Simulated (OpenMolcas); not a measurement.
**Multiconfigurational calculation, with input and output: Cr³⁺**

- system: Cr³⁺, among 6 point charges of −1.43 e at 2.02 Å, tetragonal octahedron (D4h), axial distortion 1.03, whose field is part of the energies.
- method: state-averaged CASSCF, active space 3 electrons in the shell 3d, basis ANO-RCC-VDZP, DKH2 scalar Hamiltonian, spin-orbit coupling by RASSI with atomic mean-field integrals (OpenMolcas)

## Input file
```
&GATEWAY
Coord
1

Cr 0.0 0.0 0.0
Basis=ANO-RCC-VDZP
Group=XYZ
NoMove
AngMom=0.0 0.0 0.0
AMFI
XField
3 Angstrom 0
2.020000 0.000000 0.000000 -1.430000
0.000000 2.020000 0.000000 -1.430000
0.000000 0.000000 2.080600 -1.430000
&SEWARD
&RASSCF
FileOrb=start.orb
Symmetry=1
Spin=4
nActEl=3 0 0
Inactive=3 6
Ras2=5 0
CIRoot=10 10 1
SDav=10
CIMx=300
Iter=120 100
PrWF=0.3
OrbListing=Nothing
MaxOrb=0
>>> COPY $Project.JobIph JOB001
&RASSCF
FileOrb=start.orb
Symmetry=1
Spin=2
nActEl=3 0 0
Inactive=3 6
Ras2=5 0
CIRoot=40 40 1
SDav=40
CIMx=300
Iter=120 100
PrWF=0.3
OrbListing=Nothing
MaxOrb=0
>>> COPY $Project.JobIph JOB002
&RASSI
NrOfJobIphs=2 10 40
1 2 3 4 5 6 7 8 9 10
1 2 3 4 5 6 7 8 9 10 11 12 13 14 15 16 17 18 19 20 21 22 23 24 25 26 27
28 29 30 31 32 33 34 35 36 37 38 39 40
IphNames
JOB001
JOB002
EJob
SpinOrbit
DIPRint=1.0
SOCoupling=1000.0
Subsets=2
Property=9
'ANGMOM' 1 'ANGMOM' 2 'ANGMOM' 3 'MLTPL  1' 1 'MLTPL  1' 2 'MLTPL  1' 3
'AMFI' 1 'AMFI' 2 'AMFI' 3
SOProperty=3
'ANGMOM' 1 'ANGMOM' 2 'ANGMOM' 3
```

The file start.orb holds starting orbitals from an earlier step. A driver script formed the levels outside the program, from RASSI's spin-orbit matrix and the active-space energies, averaged over the components of each term or state.

Hardware: 1 thread of AMD EPYC (Zen 5), 176 GiB of memory available, shared host.

Command:
```bash
OMP_NUM_THREADS=1 MOLCAS_MEM=1689 MOLCAS_PROJECT=a pymolcas a.inp > a.log  # once for each step of the input, in one work folder
```

## The program's output (extracts)
```
--- SEWARD ---
Basis set label: CR.ANO-RCC...5S4P2D1F.

      Electronic valence basis set:
      ------------------
      Associated Effective Charge  24.000000 au
      Associated Actual Charge     24.000000 au
      Nuclear Model: Point charge

      Shell  nPrim  nBasis  Cartesian Spherical Contaminant
         s      21       5        X
         p      15       4        X
         d      10       2                 X
         f       6       1                 X
                  Relativistic Douglas-Kroll-Hess integrals:
                    - DKH order of Hamiltonian: 2
                    - DKH order of Properties : 0
                  Atomic mean-field integrals
--- RASSCF ---
Wave function specifications:
      -----------------------------

      Number of closed shell electrons          18
      Number of electrons in active shells       3
      Max number of holes in RAS1 space          0
      Max nr of electrons in RAS3 space          0
      Number of inactive orbitals                9
      Number of active orbitals                  5
      Number of secondary orbitals              20
      Spin quantum number                      1.5
      State symmetry                             1
Orbital specifications:
      -----------------------

      Symmetry species                           1   2
                                                ag  au
      Frozen orbitals                            0   0
      Inactive orbitals                          3   6
      Active orbitals                            5   0
      RAS1 orbitals                              0   0
      RAS2 orbitals                              5   0
      RAS3 orbitals                              0   0
      Secondary orbitals                         7  13
      Deleted orbitals                           0   0
      Number of basis functions                 15  19
      Number of CSFs                            10
      Number of root(s) required                10
      Iter CI   SX   CI       RASSCF       Energy    max ROT     max BLB   max BLB  Level Ln srch  Step   QN
          iter iter root      energy       change     param      element    value   shift minimum  type update
 Nr of preliminary CI iterations:   1
      Total energies have been shifted. Add                -1000.00 au
        1   1    6    0   -54.16971898    0.00E+00   2.28E-01*   5  11 2 -3.81E-01*  0.06   0.00    SX    NO
        2   1    6    0   -54.39268961   -2.23E-01*  5.01E-02    6  12 2  2.15E-01*  0.36   0.00    SX    NO
        3   1    5    0   -54.41330467   -2.06E-02*  2.31E-02    5  11 2 -4.36E-02*  0.25   0.00    SX    NO
        4   1    5    0   -54.41526385   -1.96E-03* -7.47E-03    6  12 2  2.24E-02*  0.29   0.00    SX    NO
        5   1    5    0   -54.41555026   -2.86E-04*  2.23E-03    5  11 2 -7.23E-03*  0.27   0.73    QN   YES
        6   1    4    0   -54.41559527   -4.50E-05*  7.00E-05    3  10 1  1.23E-04*  0.28   1.01    QN   YES
        7   1    3    0   -54.41559530   -3.40E-08* -1.55E-05    3  10 1  3.81E-05   0.28   1.25    QN   YES
        8   1    3    0   -54.41559531   -1.62E-09   3.04E-07    6   9 2 -1.10E-06   0.28   1.01    QN   YES
      Convergence after  8 iterations
        9   1    3    0   -54.41559531   -1.14E-12   3.04E-07    6   9 2 -1.60E-07   0.28   1.01    QN   YES
      Natural orbitals and occupation numbers for root  1
      sym 1:   1.000000   1.000000  -0.000000   1.000000   0.000000
      Natural orbitals and occupation numbers for root  2
      sym 1:   1.000000   0.114367   0.885633   0.885633   0.114367
      Natural orbitals and occupation numbers for root  3
      sym 1:   0.114367   1.000000   0.885633   0.885633   0.114367
::    RASSCF root number  1 Total energy:  -1054.45716107
::    RASSCF root number  2 Total energy:  -1054.44279888
::    RASSCF root number  3 Total energy:  -1054.44279888
::    RASSCF root number  4 Total energy:  -1054.44188013
::    RASSCF root number  5 Total energy:  -1054.43090679
::    RASSCF root number  6 Total energy:  -1054.43090679
::    RASSCF root number  7 Total energy:  -1054.43079819
::    RASSCF root number  8 Total energy:  -1054.36158726
::    RASSCF root number  9 Total energy:  -1054.35855753
::    RASSCF root number 10 Total energy:  -1054.35855753
--- RASSCF ---
Wave function specifications:
      -----------------------------

      Number of closed shell electrons          18
      Number of electrons in active shells       3
      Max number of holes in RAS1 space          0
      Max nr of electrons in RAS3 space          0
      Number of inactive orbitals                9
      Number of active orbitals                  5
      Number of secondary orbitals              20
      Spin quantum number                      0.5
      State symmetry                             1
Orbital specifications:
      -----------------------

      Symmetry species                           1   2
                                                ag  au
      Frozen orbitals                            0   0
      Inactive orbitals                          3   6
      Active orbitals                            5   0
      RAS1 orbitals                              0   0
      RAS2 orbitals                              5   0
      RAS3 orbitals                              0   0
      Secondary orbitals                         7  13
      Deleted orbitals                           0   0
      Number of basis functions                 15  19
      Number of CSFs                            40
      Number of root(s) required                40
      Iter CI   SX   CI       RASSCF       Energy    max ROT     max BLB   max BLB  Level Ln srch  Step   QN
          iter iter root      energy       change     param      element    value   shift minimum  type update
 Nr of preliminary CI iterations:   1
      Total energies have been shifted. Add                -1000.00 au
        1   1    4    0   -54.30012652    0.00E+00   1.57E-02    8  15 1 -1.39E-02*  0.27   0.00    SX    NO
        2   1    5    0   -54.30114030   -1.01E-03* -1.81E-03    4  12 2 -1.43E-02*  0.25   0.00    SX    NO
        3   1    5    0   -54.30122721   -8.69E-05*  1.58E-03    4  12 2  2.64E-03*  0.26   0.00    SX    NO
        4   1    4    0   -54.30123763   -1.04E-05*  4.36E-04    6  10 2 -1.65E-03*  0.25   0.00    SX    NO
        5   1    4    0   -54.30123907   -1.44E-06* -1.51E-04    4  12 2  5.17E-04*  0.26   0.73    QN   YES
        6   1    3    0   -54.30123932   -2.53E-07*  7.64E-06    3  10 1 -1.97E-05   0.26   1.01    QN   YES
        7   1    3    0   -54.30123932   -6.75E-10   1.58E-06    3  10 1 -5.11E-06   0.26   1.25    QN   YES
      Convergence after  7 iterations
        8   1    3    0   -54.30123932   -3.18E-11   1.58E-06    6   7 2  5.33E-08   0.26   1.25    QN   YES
      Natural orbitals and occupation numbers for root  1
      sym 1:   0.839413   0.950752   0.155686   0.950752   0.103396
      Natural orbitals and occupation numbers for root  2
      sym 1:   0.883641   0.969505   0.125680   0.883641   0.137532
      Natural orbitals and occupation numbers for root  3
      sym 1:   0.833357   0.916037   0.143699   0.802144   0.304763
::    RASSCF root number  1 Total energy:  -1054.36920837
::    RASSCF root number  2 Total energy:  -1054.36879525
::    RASSCF root number  3 Total energy:  -1054.36680640
::    RASSCF root number  4 Total energy:  -1054.36680640
::    RASSCF root number  5 Total energy:  -1054.36635216
::    RASSCF root number  6 Total energy:  -1054.36304450
::    RASSCF root number  7 Total energy:  -1054.35751608
::    RASSCF root number  8 Total energy:  -1054.35751608
::    RASSCF root number  9 Total energy:  -1054.35732738
::    RASSCF root number 10 Total energy:  -1054.34211379
::    RASSCF root number 11 Total energy:  -1054.34211379
::    RASSCF root number 12 Total energy:  -1054.34138150
::    RASSCF root number 13 Total energy:  -1054.34097056
::    RASSCF root number 14 Total energy:  -1054.33869080
::    RASSCF root number 15 Total energy:  -1054.33869080
::    RASSCF root number 16 Total energy:  -1054.33416894
::    RASSCF root number 17 Total energy:  -1054.33244269
::    RASSCF root number 18 Total energy:  -1054.32883535
::    RASSCF root number 19 Total energy:  -1054.32791225
::    RASSCF root number 20 Total energy:  -1054.32791225
::    RASSCF root number 21 Total energy:  -1054.32617154
::    RASSCF root number 22 Total energy:  -1054.32617154
::    RASSCF root number 23 Total energy:  -1054.32428515
::    RASSCF root number 24 Total energy:  -1054.32012865
::    RASSCF root number 25 Total energy:  -1054.31714714
::    RASSCF root number 26 Total energy:  -1054.31714714
::    RASSCF root number 27 Total energy:  -1054.31170559
::    RASSCF root number 28 Total energy:  -1054.30853382
::    RASSCF root number 29 Total energy:  -1054.25874744
::    RASSCF root number 30 Total energy:  -1054.25708236
--- RASSI ---
SPIN-FREE ENERGIES:
  (Shifted by EMIN (a.u.) =      -1054.4571610740)

 SF State       Relative EMIN(au)   Rel lowest level(eV)    D:o, cm**(-1)      L_eff

     1             0.0000000000        0.0000000000              0.0000         3.0
     2             0.0143621980        0.3908153164           3152.1381         3.0
     3             0.0143621980        0.3908153164           3152.1381         3.0
     4             0.0152809454        0.4158157082           3353.7799         3.0
     5             0.0262542821        0.7144154099           5762.1489         3.0
     6             0.0262542821        0.7144154099           5762.1489         3.0
     7             0.0263628860        0.7173706729           5785.9847         3.0
    11             0.0879527086        2.3933151249          19303.3883         4.0
    12             0.0883658223        2.4045565209          19394.0563         4.0
    13             0.0903546741        2.4586759369          19830.5588         4.1
    14             0.0903546741        2.4586759369          19830.5588         4.1
    15             0.0908089170        2.4710365161          19930.2536         4.1
    16             0.0941165721        2.5610423945          20656.2000         4.0
     8             0.0955738091        2.6006958342          20976.0265         1.0
     9             0.0986035436        2.6831391108          21640.9764         1.0
    10             0.0986035436        2.6831391108          21640.9764         1.0
    17             0.0996449968        2.7114784968          21869.5490         3.9
    18             0.0996449968        2.7114784968          21869.5490         3.9
    19             0.0998336893        2.7166130806          21910.9622         3.9
    20             0.1150472835        3.1305960691          25249.9601         4.0
    21             0.1150472835        3.1305960691          25249.9601         4.0
    22             0.1157795719        3.1505226515          25410.6789         4.1
    23             0.1161905095        3.1617048317          25500.8692         4.5
    24             0.1184702759        3.2237404352          26001.2201         4.2
    25             0.1184702759        3.2237404352          26001.2201         4.2
    26             0.1229921343        3.3467864709          26993.6533         4.1
    27             0.1247183879        3.3937602249          27372.5222         4.1
    28             0.1283257278        3.4919209451          28164.2418         3.3
    29             0.1292488196        3.5170395524          28366.8370         4.3
    30             0.1292488196        3.5170395524          28366.8370         4.3
    31             0.1309895388        3.5644069336          28748.8807         4.2
    32             0.1309895388        3.5644069336          28748.8807         4.2
    33             0.1328759193        3.6157379623          29162.8934         4.6
    34             0.1370324268        3.7288422945          30075.1414         3.0
    35             0.1400139355        3.8099732788          30729.5069         3.0
    36             0.1400139355        3.8099732788          30729.5069         3.0
    37             0.1454554807        3.9580452674          31923.7880         3.3
    38             0.1486272537        4.0443536062          32619.9117         3.4
    39             0.1984136316        5.3991099659          43546.7587         3.0
    40             0.2000787180        5.4444192750          43912.2029         3.0
Eigenvalues of complex Hamiltonian:
   -----------------------------------
  (Shifted by EMIN (a.u.) =      -1054.4571610740)

 SO State       Relative EMIN(au)   Rel lowest level(eV)    D:o, cm**(-1)     J-value

     1            -0.0002581570        0.0000000000              0.0000         2.7
     2            -0.0002581570        0.0000000000              0.0000         2.7
     3            -0.0002506952        0.0002030470              1.6377         2.5
     4            -0.0002506952        0.0002030470              1.6377         2.5
     5             0.0136934721        0.3796431680           3062.0287         2.5
     6             0.0136934721        0.3796431680           3062.0287         2.5
     7             0.0141693912        0.3925935867           3166.4808         2.9
     8             0.0141693912        0.3925935867           3166.4808         2.9
     9             0.0143503234        0.3975170038           3206.1909         2.7
    10             0.0143503234        0.3975170038           3206.1909         2.7
    11             0.0146552157        0.4058135450           3273.1070         2.7
    12             0.0146552157        0.4058135450           3273.1070         2.7
    13             0.0150123953        0.4155328990           3351.4989         2.6
    14             0.0150123953        0.4155328990           3351.4989         2.6
    15             0.0152905454        0.4231017472           3412.5457         2.5
    16             0.0152905454        0.4231017472           3412.5457         2.5
    17             0.0252913239        0.6952367949           5607.4629         2.4
    18             0.0252913239        0.6952367949           5607.4629         2.4
    19             0.0254019011        0.6982457537           5631.7318         2.4
    20             0.0254019011        0.6982457537           5631.7318         2.4
    21             0.0256891923        0.7060633441           5694.7849         2.8
    22             0.0256891923        0.7060633441           5694.7849         2.8
    23             0.0269342994        0.7399444342           5968.0543         2.6
    24             0.0269342994        0.7399444342           5968.0543         2.6
    25             0.0271891649        0.7468796795           6023.9909         3.7
    26             0.0271891649        0.7468796795           6023.9909         3.7
    27             0.0279679312        0.7680709884           6194.9103         3.7
    28             0.0279679312        0.7680709884           6194.9103         3.7
    29             0.0876241048        2.3913981713          19287.9270         2.9
    30             0.0876241048        2.3913981713          19287.9270         2.9
    31             0.0879807287        2.4011024026          19366.1969         3.3
    32             0.0879807287        2.4011024026          19366.1969         3.3
    33             0.0903341649        2.4651426639          19882.7165         4.1
    34             0.0903341649        2.4651426639          19882.7165         4.1
    35             0.0904106048        2.4672226981          19899.4931         3.5
    36             0.0904106048        2.4672226981          19899.4931         3.5
    37             0.0906783236        2.4745076996          19958.2506         2.4
    38             0.0906783236        2.4745076996          19958.2506         2.4
    39             0.0945585358        2.5800936524          20809.8587         3.3
    40             0.0945585358        2.5800936524          20809.8587         3.3
    41             0.0952526273        2.5989808435          20962.1942         1.5
Weights of the five most important spin-orbit-free states for each spin-orbit state.

 SO State  Total energy (au)           Spin-free states, spin, and weights
 -------------------------------------------------------------------------------------------------------
    1        -0.000258       1 1.5  0.9844    3 1.5  0.0071    2 1.5  0.0071    4 1.5  0.0009   19 0.5  0.0002
    2        -0.000258       1 1.5  0.9844    2 1.5  0.0071    3 1.5  0.0071    4 1.5  0.0009   19 0.5  0.0002
    3        -0.000251       1 1.5  0.9855    4 1.5  0.0081    3 1.5  0.0030    2 1.5  0.0030   17 0.5  0.0001
    4        -0.000251       1 1.5  0.9855    4 1.5  0.0081    2 1.5  0.0030    3 1.5  0.0030   18 0.5  0.0001
    5         0.013693       2 1.5  0.4889    3 1.5  0.4889    4 1.5  0.0076    6 1.5  0.0055    5 1.5  0.0055
    6         0.013693       3 1.5  0.4889    2 1.5  0.4889    4 1.5  0.0076    5 1.5  0.0055    6 1.5  0.0055
    7         0.014169       3 1.5  0.4799    2 1.5  0.4799    4 1.5  0.0201    1 1.5  0.0117    7 1.5  0.0061
    8         0.014169       3 1.5  0.4799    2 1.5  0.4799    4 1.5  0.0201    1 1.5  0.0117    7 1.5  0.0061
    9         0.014350       2 1.5  0.4736    3 1.5  0.4736    4 1.5  0.0215    7 1.5  0.0174    1 1.5  0.0066
   10         0.014350       2 1.5  0.4736    3 1.5  0.4736    4 1.5  0.0215    7 1.5  0.0174    1 1.5  0.0066
   11         0.014655       3 1.5  0.4882    2 1.5  0.4882    4 1.5  0.0098    5 1.5  0.0050    6 1.5  0.0050
   12         0.014655       2 1.5  0.4882    3 1.5  0.4882    4 1.5  0.0098    5 1.5  0.0050    6 1.5  0.0050
```

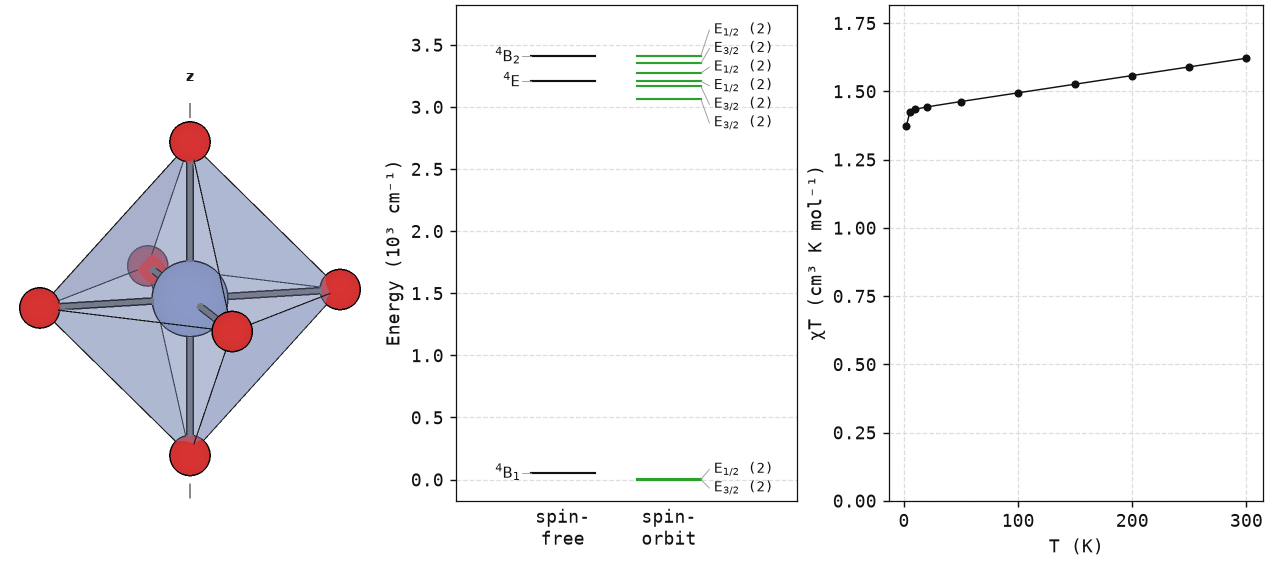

**Figure 1.** Cr³⁺ (3d³) among 6 point charges of −1.43 e at 2.02 Å, arranged as: tetragonal octahedron (D4h), axial distortion 1.03, with its levels and susceptibility. Labels give the representation in O, Td, D4 or D3 as the site allows (double group for half-integer spin) where it could be assigned and, in brackets, the degeneracy; spin-free states, where drawn, share the zero of the spin-orbit levels. Powder susceptibility by Van Vleck's formula. The ground level is E₃/₂, a Kramers doublet, 100 % from states of spin multiplicity 4. Its principal g values are 1.75, 3.49 and 3.49, easy-plane. The next level lies at 1.6 cm⁻¹ (E₁/₂). The lowest spin-free state is ⁴B₁, from the free-ion F term; of the same spin there follow at 3,150 cm⁻¹ (⁴E) and 3,350 cm⁻¹ (⁴B₂) above it. χT is 1.37 cm³ K mol⁻¹ at 2 K and 1.62 at 300 K, an effective moment of 3.60 μB.

## Results in brief

```tsv
quantity	value
outcome	converged
energy of the lowest spin-free term	−1054.45716 hartree
energy of the lowest spin-orbit level	−1054.45742 hartree
largest spread among components of a term	0.0 cm⁻¹
wall time	6.7 s
```

## Remarks

Without dynamic correlation the splittings between terms come out too large, often by 20 to 50 %. Limits: point charges lack covalency, field too small at true ligand charges.
